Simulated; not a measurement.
# Reflectivity of VO₂

VO₂, tetragonal, space group P4₂/mnm (No. 136), a = 4.530 Å and c = 2.869 Å. The program computed the response with PBEsol and spin–orbit coupling, for independent particles, on a mesh of 8 × 8 × 12 k-points with the bands interpolated in between. The carriers enter as a Drude term with a damping of 0.05 eV, which is set by hand. The field points across the optic axis.

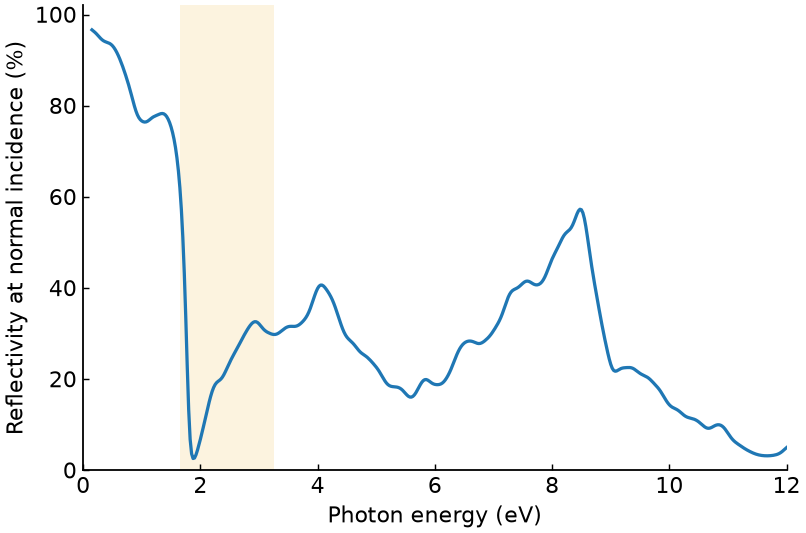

At 0.5 eV the metal reflects 93 % of the light. Within the visible range (shaded) the value runs between 3 and 62 %. Reflectivity falls under one half at 1.7 eV. The carriers alone would have a plasma energy of 4.1 eV; transitions between bands shape the curve as well.

Local fields are left out. As a pure bulk crystal this form is stable only at raised temperature.

The run (SCF, optical response and bands, PBEsol, spin-orbit, VO2, 6 atoms, k-mesh 7×7×10, cutoff 420 eV, dense mesh 8×8×12) took 21 min on 4 threads of Intel Xeon at 2.70GHz, shared host.
